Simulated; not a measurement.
# H_i (bond centre, by O) (−1) in a 24-atom cell of HfO2 (P2_1/c), part 2 of 2

Aim: the structure, spin and electronic states of H_i (bond centre, by O) in HfO2 (P2_1/c) with charge −1. The model is a cell of 24 host atoms with 1 H put in.

Plane-wave PAW DFT, PBEsol; relaxation and single points of a defect supercell at fixed charge in a uniform background.

So far: The structure; Relaxing the atoms, PBEsol.

**2. Relaxing the atoms, PBEsol (continued)**

Level of this step: plane-wave PAW DFT, PBEsol; relaxation of all atoms of a defect supercell at fixed charge in a uniform background; PAW set soft_1.

Relaxation path:

| step | energy less that of the first step (eV) | largest force component (eV/Å) |
| --- | --- | --- |
| 1 | 0.0000 | 30.5599 |
| 2 | -8.1209 | 10.4331 |
| 3 | -10.8331 | 3.5111 |
| 4 | -11.5896 | 0.7901 |
| 5 | -11.8144 | 0.6347 |
| 6 | -11.9446 | 0.3085 |
| 7 | -11.9849 | 0.4909 |
| 8 | -12.0716 | 0.7624 |
| 9 | -12.3029 | 0.9373 |
| 10 | -12.6366 | 0.9535 |
| 11 | -12.9878 | 1.2308 |
| 12 | -13.5401 | 1.3534 |
| 13 | -14.0619 | 1.2178 |
| 14 | -14.3703 | 1.7063 |
| 15 | -14.8625 | 1.5956 |
| 16 | -15.0552 | 0.9727 |
| 17 | -15.1716 | 0.2701 |
| 18 | -15.1300 | 0.4280 |
| 19 | -15.1926 | 0.0455 |
| 20 | -15.1936 | 0.0155 |

Relaxation step 18 was tried and not accepted.

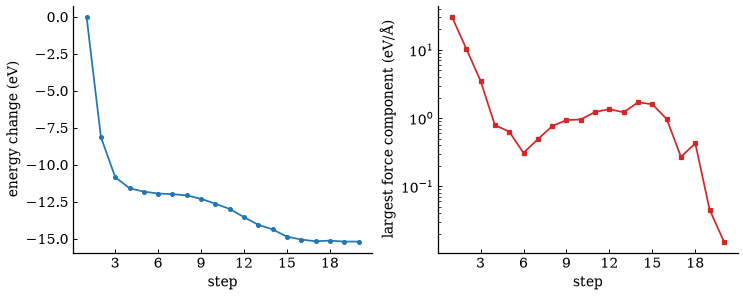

Energy and largest force along the relaxation.

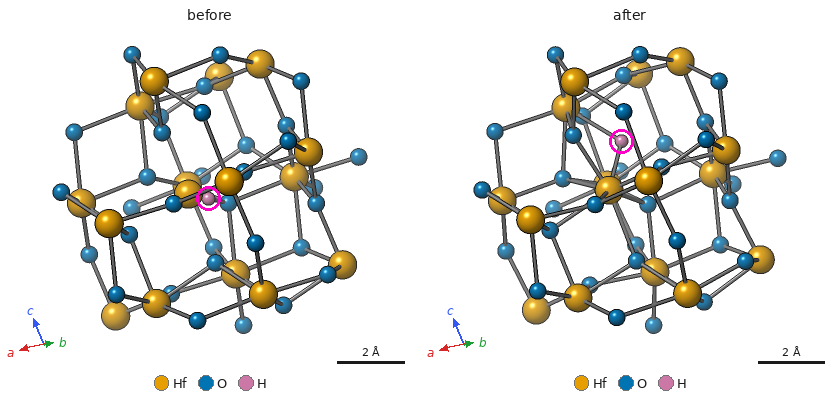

Before and after: the atoms that start within 5 Å of the centre. H25, which moves most, is ringed if it is among them.

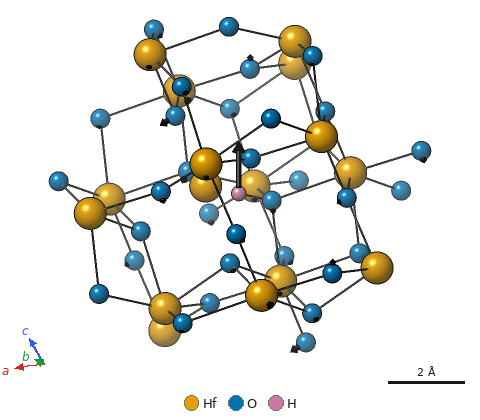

Displacements in the relaxation from the typed sites near the centre, scaled, the mean shift taken out; the longest in the cell stands for 1.66 Å.

The atoms that moved most (Å, from the sites as typed, ahead of the random displacement, the mean shift of all atoms taken out):

| atom | dx | dy | dz | length |
| --- | --- | --- | --- | --- |
| H25 | 0.893 | 0.771 | -1.162 | 1.656 |
| O19 | -0.175 | 0.176 | 0.259 | 0.359 |
| Hf3 | 0.004 | -0.214 | 0.131 | 0.251 |
| O9 | -0.238 | 0.028 | 0.048 | 0.245 |
| O22 | 0.169 | 0.092 | -0.124 | 0.229 |
| O14 | -0.141 | -0.102 | 0.081 | 0.192 |
| O21 | -0.079 | -0.120 | 0.115 | 0.184 |
| O20 | -0.099 | 0.083 | 0.043 | 0.136 |

The relaxed structure:

```xyz
25
Lattice="-0.8782 5.1775 5.1973 4.2179 0.0000 5.1957 5.0961 5.1775 -0.0016" Properties=species:S:1:pos:R:3 pbc="T T T"
Hf    0.8169    2.3111    3.7148
Hf    4.9485    7.4808    8.9682
Hf    8.0853    4.7377    4.2467
Hf    2.9673    4.9039    4.1298
Hf    3.3890    2.7505    1.4741
Hf    7.6447    7.9707    6.7332
Hf    5.4144    5.3711    6.3537
Hf    0.3031    5.3439    6.3921
O     6.2727    3.8654    5.1418
O     1.3812    3.7816    5.1448
O     2.3203    1.1528    2.7783
O     6.5453    6.4065    7.9781
O     6.9603    6.4741    5.3817
O     1.7773    6.4089    5.3840
O     1.8523    3.8933    2.5283
O     6.0638    9.0057    7.7617
O     0.1042    1.7991    1.7288
O     4.2777    6.9537    6.9607
O     4.4149    4.5084    1.0877
O     3.6131    4.4153    6.0687
O     4.0715    3.3066    3.5425
O     8.5376    8.6959    8.4992
O     4.6896    5.9787    4.3279
O     3.8095    5.8880    9.6001
H     3.1252    8.0146    4.8519
```

The largest force component ends at 0.0155 eV/Å, within the tolerance of 0.03 eV/Å. The energy fell by 15.19 eV, counted from the randomly displaced start.

Neighbours of H25 at the end:

| atom | distance (Å) |
| --- | --- |
| Hf5 | 1.922 |
| Hf3 | 1.999 |
| O22 | 2.071 |
| O14 | 2.163 |
| O9 | 2.222 |
| O19 | 2.240 |
| O23 | 2.620 |
| O18 | 2.627 |
| Hf2 | 2.680 |

**3. Single point**

Defect states can disperse in a cell of this size, so the energy is taken again at a 2×2×2 shifted mesh, on the relaxed structure. This run also reports how far each state near the gap is spread.

The sampling is now a 2×2×2 shifted mesh.

The input, qm1.point/input.yaml:

```yaml
crystal:
  checkpoint: "../qm1.relax.run"
  host: checkpoint
total_charge: -1
basis:
  ecutwfc: 420
  xc_grid: 2
hamiltonian:
  xc: pbesol
  pseudopotentials: { kind: paw, paw: { folder: soft_1 }, xc_functional: pbe }
kpoints:
  mp_grid: { grid: [2, 2, 2], shift: [0.5, 0.5, 0.5] }
scf:
  occupations: { method: fermi_dirac, width: 0.01 }
  max_iter: 100
output:
  forces: true
  eigenvalues: true
  charged_corrections:
    epsilon: [[5.04, 0.0, 0.14], [0.0, 5.07, 0.0], [0.14, 0.0, 4.75]]
    static_epsilon: [[20.65, 0.0, 1.35], [0.0, 18.84, 0.0], [1.35, 0.0, 15.26]]
    defect_position: [0.959264, 0.197493, 0.44044]
  eigenstates: { localisation: true }
  populations: true
  band_densities: [{ bands: [v1, v1] }, { bands: [c1, c1] }]
  write_density: true
  write_potential: true
  volumetric_format: npy
checkpoint:
  read: "../qm1.relax.run"
  write: "../qm1.point.run"
  compress: false
  write_wavefunctions: false
  write_every: 100000
```

Started as:

```
$ dft run input.yaml --threads 4 --pin off --max-ram 15073MiB --backend cpu --events-out ev --progress --plain --runs-dir out
```

Numbers of over 12 decimals in the logs are rounded to 6 here.

The program printed:

```text
[...]
crystal.checkpoint: the structure is that of <dir>, a `relax` run, at its step 20: its result, under pbesol at a charge of -1 e; 25 atoms read, 0 with a starting moment; crystal.structure_sha256 for this input is
[...]
Crystal: 25 atoms, lattice volume = 274.249 Å³
Basis set: ecut = 420 eV, 5373 PW (Γ), exchange–correlation on 100×90×100 points (8 copies of the dense FFT grid, shifted against one another)
Bands: 184, of which v1, the nominal top of the filled ones, is band 153 counted from 1 (152 counted from 0)
Symmetry: 1 space group operations
[...]
k-points: 4 of 8 (time reversal used)
[...]
Stability of the state it starts from, as read at its close in the unpolarized treatment: not read negative (Ritz values of 1 − χ₀K, real part plus size of imaginary part, from 1.1 to 1.6, by its mixing steps under no symmetry)
[...]
iter 1 solved again at ethr=3.51e-6 eV; its pass at ethr=3.10e-3 eV (dr2=1.07e-2 eV) is discarded
[...]
SCF iter   8: F=-133806.901860 eV  HF=-133806.901860 eV  |F-HF|=3.61e-9  |Δ(HF+E_count)|=   3.02e-8  Δρ=3.58e-6  dr2=2.92e-8  ethr=3.27e-11  ⟨swp⟩=9.5  Hψ=5929  notcnv=0
SCF 1 converged in 8 iterations: F = -133806.901860 eV  dr2 = 2.92e-8
[...]
SCF converged after 8 iterations
Free energy (F): -133806.901860 eV
[...]
Internal energy: -133806.901860 eV  (E = F + TS)
E sigma→0 (E₀):  -133806.901860 eV
Fermi energy:    15.775371 eV
[...]
--- Forces (eV/Å), atoms counted from 1 ---
  atom   1  Hf    -0.09522119    -0.05772129    -0.12774727
  atom   2  Hf    -0.01863063     0.03074523    -0.02636345
  [... 2 atoms left out ...]
  atom   5  Hf     0.13876139     0.05239172     0.00821942
  [... 2 atoms left out ...]
  atom   8  Hf    -0.02942024    -0.14144171    -0.16531735
  atom   9  O     -0.12063441    -0.11663075     0.25455923
  [... 1 atom left out ...]
  atom  11  O     -0.00704461    -0.10025589    -0.03857942
  [... 2 atoms left out ...]
  atom  14  O      0.03836456    -0.05041046    -0.10503097
  atom  15  O      0.01213832     0.06533439     0.03248447
  [... 2 atoms left out ...]
  atom  18  O     -0.04425763     0.03119478     0.34239246
  atom  19  O      0.17018021    -0.17376306    -0.02995733
  [... 5 atoms left out ...]
  atom  25  H     -0.09497761     0.06419771    -0.00353672
  max |Σ_I F_I| component: 1.04e-4 eV/Å
[...]
F Makov-Payne    = n/a  (the rows are of the electrons' constant alone; dft place-levels tells what screens the charge)
[...]
--- Band table (eV) ---
[...]
[... further k-points left out ...]
--- Löwdin populations: 25 sites ---
  site symbol       q [e]
     0     Hf     24.6940
     1     Hf     24.6845
  [... 2 atoms left out ...]
     4     Hf     24.8045
  [... 2 atoms left out ...]
     7     Hf     24.6917
     8      O      6.6520
  [... 1 atom left out ...]
    10      O      6.6716
  [... 2 atoms left out ...]
    13      O      6.6401
    14      O      6.6589
  [... 2 atoms left out ...]
    17      O      6.6314
    18      O      6.6192
  [... 5 atoms left out ...]
    24      H      1.1697
  spilling = 0.002762 (of n_electrons = 306.000000)
--- Band densities, each state counted as filled ---
  window                                       electrons  max residual (eV)  cut levels
  bands: [v1, v1]                               2.000000             3.3e-9           0
  bands: [c1, c1]                               2.000000             2.7e-5           0
```

Run time: 11 s. Hardware: 4 threads of Arm Neoverse V2, shared host; peak memory 1.3 GiB; 42 s of CPU time.

Under PBEsol at a 2×2×2 shifted mesh the largest force component on this structure is 0.37 eV/Å, so it isn't at rest in these settings.

States next to the filling edge at the first k-point, on the run's own zero (eigenstates.tsv). The participation number counts the atoms that a state is spread over, of 25; bands count from 0.

| spin | band | energy (eV) | occupation | participation | largest share on | share |
| --- | --- | --- | --- | --- | --- | --- |
| both | 147 | 12.325 | 2.00 | 13.6 | O20 | 0.16 |
| both | 148 | 12.372 | 2.00 | 12.9 | O17 | 0.15 |
| both | 149 | 12.476 | 2.00 | 13.2 | O21 | 0.14 |
| both | 150 | 12.515 | 2.00 | 14.6 | O24 | 0.14 |
| both | 151 | 12.900 | 2.00 | 9.4 | O24 | 0.20 |
| both | 152 | 14.071 | 2.00 | 5.9 | H25 | 0.34 |
| both | 153 | 17.512 | 0.00 | 14.9 | Hf6 | 0.14 |
| both | 154 | 17.710 | 0.00 | 16.5 | Hf4 | 0.11 |
| both | 155 | 17.818 | 0.00 | 14.2 | Hf2 | 0.18 |
| both | 156 | 18.093 | 0.00 | 16.1 | Hf2 | 0.11 |
| both | 157 | 18.198 | 0.00 | 14.7 | Hf8 | 0.13 |

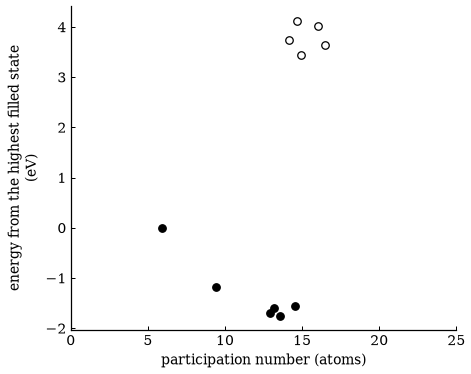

States next to the filling edge at the first k-point: energy against spread. Filled marks are occupied, open marks empty.

Under PBEsol at the first k-point of a 2×2×2 shifted mesh, the highest filled state is spread over 6 of 25 atoms, and the lowest empty one, 3.44 eV above it, is spread over 15 of 25 atoms.

Valence electrons by atom (Löwdin), nearest atoms first, with the excess over far atoms of the same element, which can also hold differences between inequivalent host sites (the log counts sites from 0):

| atom | distance from the centre (Å) | electrons | excess |
| --- | --- | --- | --- |
| Hf5 | 0.99 | 24.805 | 0.104 |
| O14 | 1.14 | 6.640 | -0.009 |
| H25 | 1.65 | 1.170 | - |
| O9 | 2.26 | 6.652 | 0.003 |
| O18 | 2.27 | 6.631 | -0.018 |
| O11 | 2.31 | 6.672 | 0.023 |
| Hf2 | 2.71 | 24.684 | -0.016 |
| Hf8 | 2.74 | 24.692 | -0.008 |

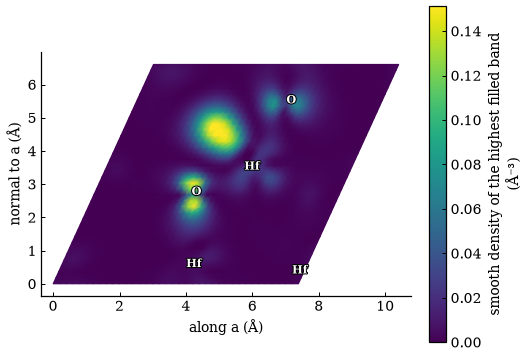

Smooth density of the highest filled band in the ac plane at fractional y = 0.197, through the centre, with atoms of Hf and O within 0.45 Å of it.

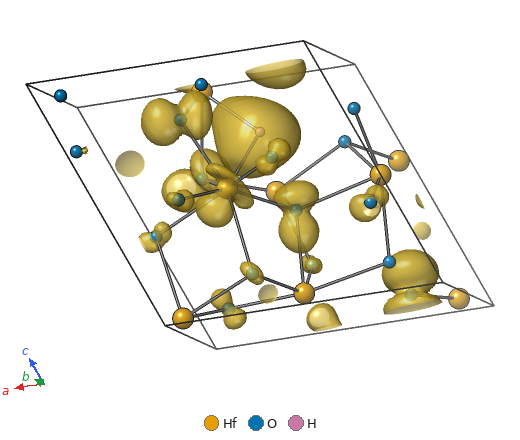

Surface of smooth density of the highest filled band = 0.025 Å⁻³, which holds about 70 % of the integral of its size. Bonds to atoms that aren't drawn are left out.

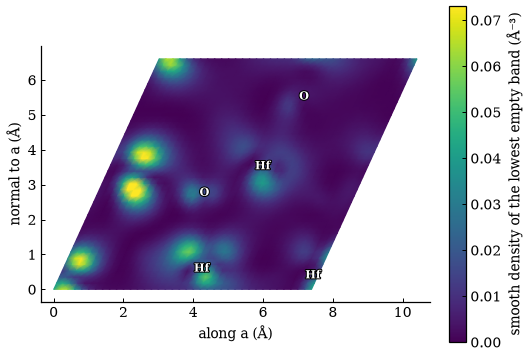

Smooth density of the lowest empty band in the ac plane at fractional y = 0.197, through the centre, with atoms of Hf and O within 0.45 Å of it.

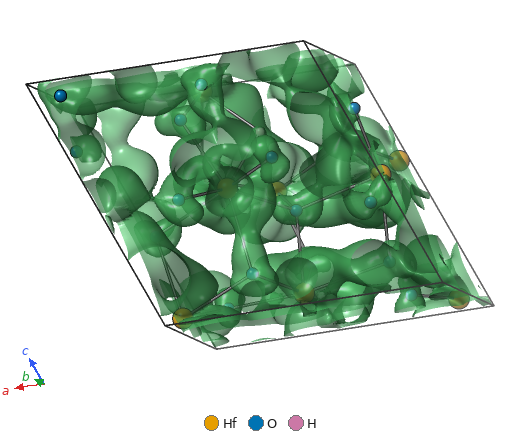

Surface of smooth density of the lowest empty band = 0.0082 Å⁻³, which holds about 70 % of the integral of its size. Bonds to atoms that aren't drawn are left out.

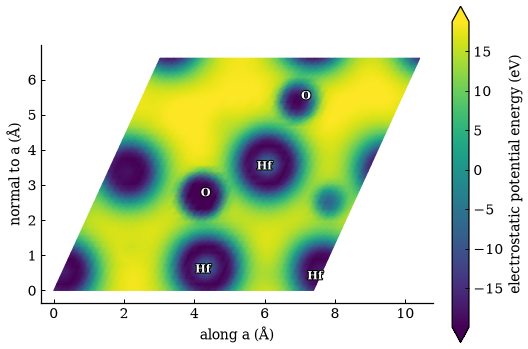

Electrostatic potential energy in the ac plane at fractional y = 0.197, through the centre, with atoms of Hf and O within 0.45 Å of it. With pseudopotentials it is smooth inside the atoms' cores, unlike the true potential.

**4. A series in k-mesh**

The input, qm1.s0/input.yaml:

```yaml
crystal:
  checkpoint: "../qm1.relax.run"
  host: checkpoint
total_charge: -1
basis:
  ecutwfc: 420
  xc_grid: 2
hamiltonian:
  xc: pbesol
  pseudopotentials: { kind: paw, paw: { folder: soft_1 }, xc_functional: pbe }
kpoints:
  mp_grid: { grid: [1, 1, 1] }
scf:
  occupations: { method: fermi_dirac, width: 0.01 }
  max_iter: 100
output:
  forces: true
  eigenvalues: true
  charged_corrections:
    epsilon: [[5.04, 0.0, 0.14], [0.0, 5.07, 0.0], [0.14, 0.0, 4.75]]
    static_epsilon: [[20.65, 0.0, 1.35], [0.0, 18.84, 0.0], [1.35, 0.0, 15.26]]
    defect_position: [0.959264, 0.197493, 0.44044]
checkpoint:
  read: "../qm1.relax.run"
  write: "../qm1.s0.run"
  compress: false
  write_wavefunctions: false
  write_every: 100000
```

Single points on the same structure, on Arm Neoverse V2, shared host:

| setting | threads | energy less the last (eV) | largest force (eV/Å) | SCF cycles | time | peak memory (GiB) |
| --- | --- | --- | --- | --- | --- | --- |
| 1x1x1 Gamma | 4 | 0.4504 | 0.327 | 8 | 1.9 s | 0.54 |
| 1x1x1 quarter point | 4 | -0.0869 | 0.016 | 2 | 1.8 s | 0.63 |
| 1x1x1 zone corner | 4 | -0.5122 | 0.322 | 8 | 1.8 s | 0.62 |
| 2x2x2 Gamma | 4 | -0.0023 | 0.370 | 8 | 7.8 s | 1.4 |
| 3x3x3 Gamma | 4 | 0.0000 | 0.366 | 8 | 31 s | 1.6 |

From the caveats of place-levels on the PBEsol run of this state at a 2×2×2 shifted mesh, each cut to its opening words:

- charge −1: it parts from the run at its places by a charge that spreads by about 1.4 Å along one vector (1.1 Å or more is wide), by its potential at epsilon [[5.04, 0, [...]
- charge −1: its alignment with the host at atomic sites is doubtful: the mean over the far sites moves by +0.0895 eV from their farther parts to their nearer, more than [...]

**5. Outcome**

| Quantity | Value |
| --- | --- |
| charge | −1 |
| total moment | none, the run has no spin polarisation |
| energy gained in the first finished relaxation of this state as set up | 15.19 eV, from the start as set up |
| largest displacement from the places given at the start | 1.66 Å |
| neighbours of H25 | Hf 1.92, Hf 2.00, O 2.07, O 2.16, O 2.22, O 2.24 Å |
| highest filled state at the first k-point | spread over 6 of 25 atoms |
| lowest empty state at the first k-point | 3.44 eV above it, spread over 15 of 25 atoms |

At charge −1 the cell relaxes by 15.19 eV from its start (a figure that depends in part on that start) in its first finished relaxation; after the last one (PBEsol) atoms stand up to 1.66 Å from the places given at the start; at the first k-point the highest filled state is spread over 6 of 25 atoms and the lowest empty one lies 3.44 eV above it. place-levels (PBEsol) holds charge −1 at 0 μB, and puts (0/−1) at 1.83 eV (no change of the lowest state) above the valence top, with a gap of 4.07 eV. The energy fell by 15.194 eV from the randomly displaced start; against the sites as typed, H25 ends farthest off, by 1.66 Å, once the mean shift is taken out. H25 ends 1.65 Å from where it was put, so the defect's name tells the start alone. Against a neutral run at the same places, place-levels reads the difference in charge as wide (1.35 Å where it is widest against the cell, wide from 1.09 Å); the carrier so read can be that of either run. What this leaves open: the images are only 6.7 Å apart; PBEsol makes the gap too small and tends to spread out bound carriers; spin–orbit coupling, which can matter with heavy atoms, is left out; force components of up to 0.37 eV/Å remain in a run at the final settings.

[Logs are printed without paths, hosts, clocks, repeated set-up lines and the standing remarks that a program may print on its own settings, such as how far it seeks lower states.]

[Hosts, paths, dates, database ids (printed as entryN), source tags and the programs' standing remarks are cut or masked in the printed files.]

[A defect's name tells the site on which it was built; relaxed atoms can leave that site.]

[For some hosts the program warned that the k-mesh of the response run may be too coarse for force constants and the static dielectric constant; such warnings are not shown here.]
